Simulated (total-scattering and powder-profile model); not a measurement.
# LiB: the same powder, randomly packed and textured

LiB (space group Pnma, No. 62), with a = 6.150 Å, b = 3.080 Å and c = 5.715 Å (computed by DFT). The lines were simulated for X-rays of 0.4592 Å, once for crystallites that point in all directions alike and once for a sample with a preferred orientation. Lines that stand closer than their width are drawn as one, and each pattern is scaled to its own strongest.

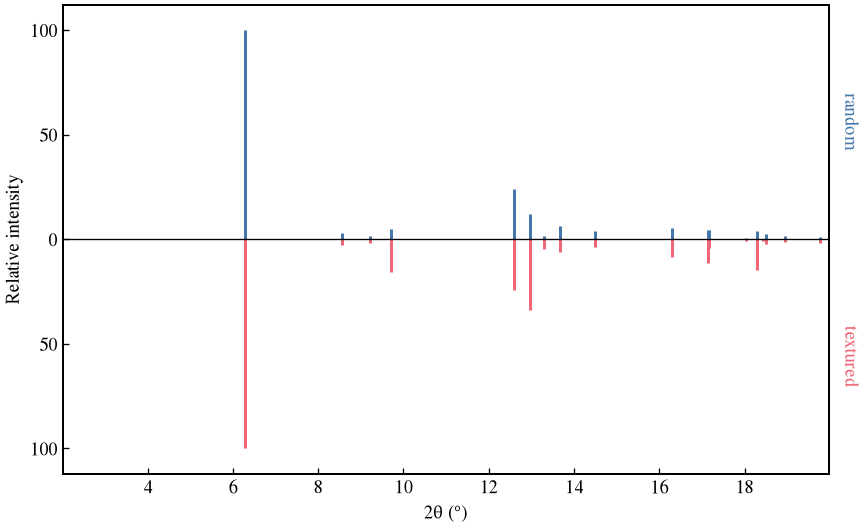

The clearest sign is the peak at 13.0°, (211): 12 % of the strongest in the random powder, 34 % in the textured one. The texture follows the March–Dollase function with parameter 0.5, under 1: crystallites lie mostly with (111) planes parallel to the sample's surface, as plates do, and reflections of planes near to them gain. Positions don't change, so such a pattern still fits the lattice but not the intensities that the structure alone would give. The run says nothing on whether this crystal structure is the stable one.
